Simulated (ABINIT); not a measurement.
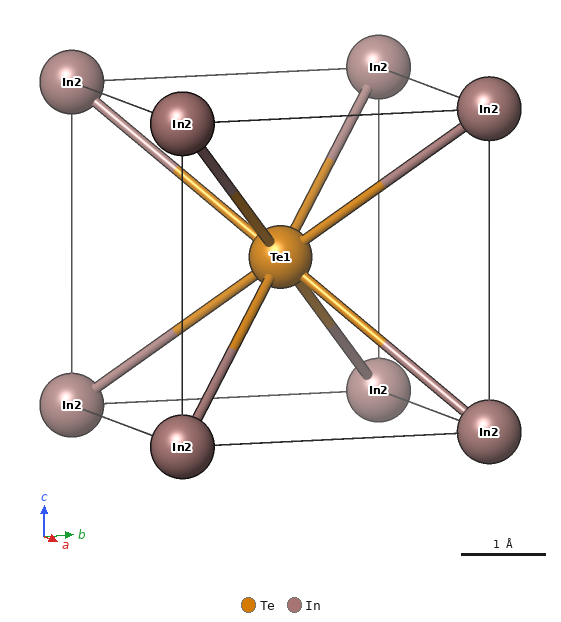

Figure 1. The structure (ball-and-stick view of the cell of the calculation, seen slightly off an axis; atoms are numbered from 1 in the order of the input). Near neighbours in the crystal (not all of them lie inside the picture): Te has 8 In at 3.36 Å; In has 8 Te at 3.36 Å.

**InTe: phonon calculation (part 1 of 2)**

InTe (2 atoms in the cell), computed with Kohn-Sham DFT of a periodic cell, PBE, JTH PAW PBE v2.0, no spin polarisation (ABINIT 10.8.3).

The structure derives from a Materials Project entry.

The input:
```
# Datasets
ndtset 2

# Pseudopotentials
pp_dirpath "./"
pseudos "Te.GGA_PBE-JTH.xml, In.GGA_PBE-JTH.xml"

# Structure
acell 7.3365895583 7.3365895583 7.3365895583
rprim
     1.0000000000     0.0000000000     0.0000000000
     0.0000000000     1.0000000000     0.0000000000
     0.0000000000     0.0000000000     1.0000000000
ntypat 2
znucl 52 49
natom 2
typat 1 2
xred
            1/2            1/2            1/2
            0.0            0.0            0.0

# Plane-wave basis
ecut 435.382180 eV
pawecutdg 32.0
pawxcdev 0

# k points
ngkpt 8 8 8
nshiftk 1
shiftk 0.5 0.5 0.5

# Exchange and correlation
ixc 11

# Bands and occupations
nband 18
occopt 3
tsmear 0.2 eV

# SCF cycle
nstep 80

# Output
prteig 0
prtebands 0
prtwf 0
prtden 0
prtpot 0

# Dataset 1: ground state
kptopt1 1
tolvrs1 1.0e-11
prtwf1 1
tolwfr1 1.0e-14
nbdbuf1 4
nline1 6

# Dataset 2: response at q = 0 to atomic displacements
rfphon2 1
rfatpol2 1 2
rfdir2 1 1 1
getwfk2 1
kptopt2 2
nqpt2 1
qpt2 0.0 0.0 0.0
tolvrs2 1.0e-9
```

File mrgddb.in:
```
merged_DDB
InTe
2
runo_DS1_DDB
runo_DS2_DDB
```

File anaddb.abi:
```
ddb_filepath "merged_DDB"
output_file "anaddb.abo"
outdata_prefix "ana"
asr 2
chneut 0
dipdip 0
dieflag 0
enunit 0
eivec 1
nph1l 1
qph1l 0.0 0.0 0.0 1.0
```

Launched with:
```bash
abinit run.abi > log 2>&1
mrgddb < mrgddb.in > mrgddb.log 2>&1
anaddb anaddb.abi > anaddb.log 2>&1
```

Log:
```
.Version 10.8.3 of ABINIT
 DATASET    1 : space group Pm -3 m (#221); Bravais cP (primitive cubic)
================================================================================
 Values of the parameters that define the memory need for DATASET  1.
     intxc =       0    ionmov =       0      iscf =      17    lmnmax =      18
     lnmax =       6     mgfft =      30  mpssoang =       3    mqgrid =    3001
     natom =       2  nloc_mem =       2    nspden =       1   nspinor =       1
    nsppol =       1      nsym =      48    n1xccc =       1    ntypat =       2
    occopt =       3   xclevel =       2
       mpw =        1223          nfft =       27000          nkpt =          20
 PAW method is used; the additional fine FFT grid is defined by:
   mgfftf=        40    nfftf =     64000
================================================================================
================================================================================

 DATASET    2 : space group Pm -3 m (#221); Bravais cP (primitive cubic)
================================================================================
 Values of the parameters that define the memory need for DATASET  2 (RF).
     intxc =       0      iscf =       7    lmnmax =      18     lnmax =       6
     mgfft =      30  mpssoang =       3    mqgrid =    3001     natom =       2
  nloc_mem =       2    nspden =       1   nspinor =       1    nsppol =       1
      nsym =      48    n1xccc =       1    ntypat =       2    occopt =       3
   xclevel =       2
      nfft =       27000          nkpt =         256
================================================================================
================================================================================

--------------------------------------------------------------------------------
------------- Echo of variables that govern the present computation ------------
--------------------------------------------------------------------------------
 -outvars: echo values of preprocessed input variables --------
            acell      7.3365895583E+00  7.3365895583E+00  7.3365895583E+00 Bohr
              amu      1.27600000E+02  1.14820000E+02
             ecut      1.60000000E+01 Hartree
           getwfk1          0
           getwfk2          1
             iscf1         17
             iscf2          7
              ixc          11
           jdtset        1    2
                       outvar_i_n : Printing only first  50 k-points.
           kptopt1          1
           kptopt2          2
         kptrlatt        8    0    0      0    8    0      0    0    8
          kptrlen      5.86927165E+01
            natom           2
            nband1         18
            nband2         18
           nbdbuf1          4
           nbdbuf2          2
           ndtset           2
            ngfft          30      30      30
          ngfftdg          40      40      40
             nkpt1         20
             nkpt2        256
            nline1          6
            nline2          4
             nqpt1          0
             nqpt2          1
            nstep          80
             nsym          48
           ntypat           2
                       prtocc : prtvol=0, do not print more k-points.
           occopt           3
        optdriver1          0
        optdriver2          1
        pawecutdg      3.20000000E+01 Hartree
         pawxcdev           0
           prtden           0
        prtebands           0
           prteig           0
            prtwf1          1
            prtwf2          0
           rfphon1          0
           rfphon2          1
           shiftk      5.00000000E-01  5.00000000E-01  5.00000000E-01
          spgroup         221
           tolvrs1     1.00000000E-11
           tolvrs2     1.00000000E-09
           tolwfr1     1.00000000E-14
           tolwfr2     0.00000000E+00
           tsmear      7.34986444E-03 Hartree
            typat      1  2
           useylm           1
                       outvars : Printing only first  50 k-points.
           xangst      1.9411779987E+00  1.9411779987E+00  1.9411779987E+00
                       0.0000000000E+00  0.0000000000E+00  0.0000000000E+00
            xcart      3.6682947792E+00  3.6682947792E+00  3.6682947792E+00
                       0.0000000000E+00  0.0000000000E+00  0.0000000000E+00
             xred      5.0000000000E-01  5.0000000000E-01  5.0000000000E-01
                       0.0000000000E+00  0.0000000000E+00  0.0000000000E+00
            znucl       52.00000   49.00000

================================================================================

 chkinp: Checking input parameters for consistency, jdtset=   1.

 chkinp: Checking input parameters for consistency, jdtset=   2.

================================================================================
== DATASET  1 ==================================================================

--- !DatasetInfo
iteration_state: {dtset: 1, }
dimensions: {natom: 2, nkpt: 20, mband: 18, nsppol: 1, nspinor: 1, nspden: 1, mpw: 1223, }
cutoff_energies: {ecut:  16.0, pawecutdg:  32.0, }
electrons: {nelect:   1.90000000E+01, charge:   0.00000000E+00, occopt:   3.00000000E+00, tsmear:   7.34986444E-03, }
meta: {optdriver: 0, ionmov: 0, optcell: 0, iscf: 17, paral_kgb: 0, }
...

 Exchange-correlation functional for the present dataset will be:
  GGA: Perdew-Burke-Ernzerhof functional - ixc=11
  J.P.Perdew, K.Burke, M.Ernzerhof, PRL 77, 3865 (1996)

 Real(R)+Recip(G) space primitive vectors, cartesian coordinates (Bohr,Bohr^-1):
 R(1)=  7.3365896  0.0000000  0.0000000  G(1)=  0.1363031  0.0000000  0.0000000
 R(2)=  0.0000000  7.3365896  0.0000000  G(2)=  0.0000000  0.1363031  0.0000000
 R(3)=  0.0000000  0.0000000  7.3365896  G(3)=  0.0000000  0.0000000  0.1363031
 Unit cell volume ucvol=  3.9489594E+02 bohr^3
 Angles (23,13,12)=  9.00000000E+01  9.00000000E+01  9.00000000E+01 degrees

 Coarse grid specifications (used for wave-functions):

 getcut: wavevector=  0.0000  0.0000  0.0000  ngfft=  30  30  30
         ecut(hartree)=     16.000   => boxcut(ratio)=   2.27092

 getcut : COMMENT -
  Note that boxcut > 2.2 ; recall that boxcut=Gcut(box)/Gcut(sphere) = 2
  is sufficient for exact treatment of convolution.
  Such a large boxcut is a waste : you could raise ecut
  e.g. ecut=   20.628318 Hartrees makes boxcut=2

 Fine grid specifications (used for densities):

 getcut: wavevector=  0.0000  0.0000  0.0000  ngfft=  40  40  40
         ecut(hartree)=     32.000   => boxcut(ratio)=   2.14104

--- Pseudopotential description ------------------------------------------------
- pspini: atom type   1  psp file is ./Te.GGA_PBE-JTH.xml
 Pseudopotential format is: paw10
 basis_size (lnmax)=  4 (lmn_size=  8), orbitals=   0   0   1   1
 Spheres core radius: rc_sph= 2.31107438
 Shapefunction is SIN type: shapef(r)=[sin(pi*r/rshp)/(pi*r/rshp)]**2
 Radius for shape functions =  2.10488624
 Compensation charge density is not taken into account in XC energy/potential

- pspini: atom type   2  psp file is ./In.GGA_PBE-JTH.xml
 Pseudopotential format is: paw10
 basis_size (lnmax)=  6 (lmn_size= 18), orbitals=   0   0   1   1   2   2
 Spheres core radius: rc_sph= 2.50644782
 Shapefunction is BESSEL type: shapef(r,l)=aa(1,l)*jl(q(1,l)*r)+aa(2,l)*jl(q(2,l)*r)
 Radius for shape functions =  1.40569481
 Compensation charge density is not taken into account in XC energy/potential

   2.58042277E+03                                ecore*ucvol(ha*bohr**3)
--------------------------------------------------------------------------------

================================================================================

--- !BeginCycle
iteration_state: {dtset: 1, }
solver: {iscf: 17, nstep: 80, nline: 6, wfoptalg: 10, }
tolerances: {tolwfr: 1.00E-14, tolvrs: 1.00E-11, }
...

     iter   Etot(hartree)      deltaE(h)  residm     nres2
 ETOT  1  -66.323341088460    -6.632E+01 1.188E-01 3.671E-01
 ETOT  2  -66.366033656520    -4.269E-02 2.829E-06 1.197E-01
 ETOT  3  -66.365946853957     8.680E-05 9.200E-07 3.109E-02
 ETOT  4  -66.365932830850     1.402E-05 1.116E-06 5.836E-04
 ETOT  5  -66.365935291620    -2.461E-06 5.878E-08 1.950E-05
 ETOT  6  -66.365935384877    -9.326E-08 2.618E-09 1.394E-06
 ETOT  7  -66.365935391186    -6.309E-09 1.357E-10 5.198E-08
 ETOT  8  -66.365935391670    -4.839E-10 6.977E-12 3.030E-09
 ETOT  9  -66.365935391700    -3.034E-11 3.765E-13 1.467E-10
 ETOT 10  -66.365935391699     1.378E-12 4.333E-14 4.840E-12
 ETOT 11  -66.365935391697     1.336E-12 9.641E-15 1.460E-13

 At SCF step   11  max residual=  9.64E-15 < tolwfr=  1.00E-14 AND nres2   =  1.46E-13 < tolvrs=  1.00E-11 =>converged.

 Cartesian components of stress tensor (hartree/bohr^3)
  sigma(1 1)=  3.74289594E-06  sigma(3 2)=  0.00000000E+00
  sigma(2 2)=  3.74289594E-06  sigma(3 1)=  0.00000000E+00
  sigma(3 3)=  3.74289594E-06  sigma(2 1)=  0.00000000E+00

--- !ResultsGS
iteration_state: {dtset: 1, }
comment   : Summary of ground state results
lattice_vectors:
- [  7.3365896,   0.0000000,   0.0000000, ]
- [  0.0000000,   7.3365896,   0.0000000, ]
- [  0.0000000,   0.0000000,   7.3365896, ]
lattice_lengths: [   7.33659,    7.33659,    7.33659, ]
lattice_angles: [ 90.000,  90.000,  90.000, ] # degrees, (23, 13, 12)
lattice_volume:   3.9489594E+02
convergence: {deltae:  1.336E-12, res2:  1.460E-13, residm:  9.641E-15, diffor: null, }
etotal    :  -6.63659354E+01
entropy   :   0.00000000E+00
fermie    :  -5.98823172E-02
cartesian_stress_tensor: # hartree/bohr^3
- [  3.74289594E-06,   0.00000000E+00,   0.00000000E+00, ]
- [  0.00000000E+00,   3.74289594E-06,   0.00000000E+00, ]
- [  0.00000000E+00,   0.00000000E+00,   3.74289594E-06, ]
pressure_GPa:  -1.1012E-01
xred      :
- [  5.0000E-01,   5.0000E-01,   5.0000E-01, Te]
- [  0.0000E+00,   0.0000E+00,   0.0000E+00, In]
cartesian_forces: # hartree/bohr
- [ -0.00000000E+00,  -0.00000000E+00,  -0.00000000E+00, ]
- [ -0.00000000E+00,  -0.00000000E+00,  -0.00000000E+00, ]
force_length_stats: {min:   0.00000000E+00, max:   0.00000000E+00, mean:   0.00000000E+00, }
...

 Integrated electronic density in atomic spheres:
 ------------------------------------------------
 Atom  Sphere_radius  Integrated_density
    1        2.31107          3.07259240
    2        2.50645         11.03962686

================================================================================

 ----iterations are completed or convergence reached----

 Mean square residual over all n,k,spin=   35.277E-16; max=  96.407E-16
 reduced coordinates (array xred) for    2 atoms
       0.500000000000      0.500000000000      0.500000000000
       0.000000000000      0.000000000000      0.000000000000
 rms dE/dt=  0.0000E+00; max dE/dt=  0.0000E+00; dE/dt below (all hartree)
    1       0.000000000000      0.000000000000      0.000000000000
    2       0.000000000000      0.000000000000      0.000000000000

 cartesian coordinates (angstrom) at end:
    1      1.94117799868372     1.94117799868372     1.94117799868372
    2      0.00000000000000     0.00000000000000     0.00000000000000

 cartesian forces (hartree/bohr) at end:
    1     -0.00000000000000    -0.00000000000000    -0.00000000000000
    2     -0.00000000000000    -0.00000000000000    -0.00000000000000
 frms,max,avg= 0.0000000E+00 0.0000000E+00   0.000E+00  0.000E+00  0.000E+00 h/b

 cartesian forces (eV/Angstrom) at end:
    1     -0.00000000000000    -0.00000000000000    -0.00000000000000
    2     -0.00000000000000    -0.00000000000000    -0.00000000000000
 frms,max,avg= 0.0000000E+00 0.0000000E+00   0.000E+00  0.000E+00  0.000E+00 e/A
 length scales=  7.336589558300  7.336589558300  7.336589558300 bohr
              =  3.882355997367  3.882355997367  3.882355997367 angstroms
 Fermi (or HOMO) energy (hartree) =  -0.05988   Average Vxc (hartree)=  -0.36166
 Eigenvalues (hartree) for nkpt=  20  k points:
 kpt#   1, nband= 18, wtk=  0.01563, kpt=  0.0625  0.0625  0.0625 (reduced coord)
  -0.58630   -0.58630   -0.58328   -0.58324   -0.58324   -0.49848   -0.19455   -0.11206
  -0.11206   -0.08042    0.10902    0.10902    0.17189    0.19952    0.19952    0.35885
   0.35885    0.40807
      occupation numbers for kpt#   1
   2.00000    2.00000    2.00000    2.00000    2.00000    2.00000    2.00000    1.99835
   1.99835    1.88470    0.00000    0.00000    0.00000    0.00000    0.00000    0.00000
   0.00000    0.00000
 prteigrs : prtvol=0 or 1, do not print more k-points.
```

Time and hardware: the PBE phonon run behind this needed 96 s of wall time on one thread of Intel Xeon Platinum 8488C (Sapphire Rapids). The host was shared with other jobs.
